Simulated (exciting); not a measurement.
The La L₃ edge of atom 1 in LaF3, space group Fm-3m, with 8 F at 2.54 Å and 6 F at 2.93 Å (cube and octahedron, as in bcc, site symmetry m-3m), was computed at 2 levels: exchange and screened direct term (singlet BSE) and independent particles. Common settings: exciting, all-electron LAPW+lo, LDA, 3×3×3 shifted k points, 32 conduction bands, |G+q| up to 3 bohr⁻¹ (2 in the exchange term), full RPA screening with nempty = 54, Lorentzian half width 1.71 eV.

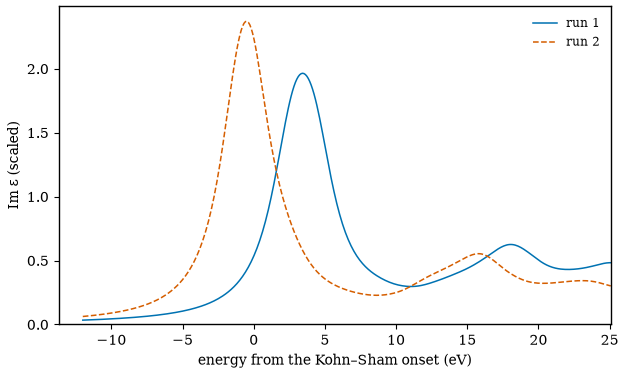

Energy from the Kohn–Sham onset, core level to the lowest empty state found on the meshes used; all runs on one relative scale.

Which run is which, and why?

Run 1: independent particles; highest local maximum in the window at 3.4 eV. Run 2: exchange and screened direct term (singlet BSE); highest local maximum in the window at -0.5 eV. The attractive direct term pulls weight down: the curves pass 0.36 at -0.9 and -4.9 eV in the order of the runs. Fine structure above the first lines is partly noise of the 27-point mesh.

Measured cost of this study's runs, whether or not they are used above (exciting, LDA, LAPW, LaF3, 4 atoms), on shared hosts:

| run | k-mesh | empty bands | hardware | runs | wall time |
| --- | --- | --- | --- | --- | --- |
| SCF | 4×4×4 | – | 2 MPI ranks of Arm Neoverse V1 | 2 | 27 to 28 s each |
| core-level BSE | 3×3×3 | 32 | 2 MPI ranks of Arm Neoverse V1 | 1 | 14 min |
| independent-particle core spectrum, from stored matrix elements | 3×3×3 | 32 | 2 threads of Arm Neoverse V1 | 1 | 3 s |

Each time is that of one step. Some steps read the files of earlier runs, which need not all be listed here.

[Hosts, paths, dates, database ids (printed as entryN), source tags and the programs' standing remarks are cut or masked in the printed files.]
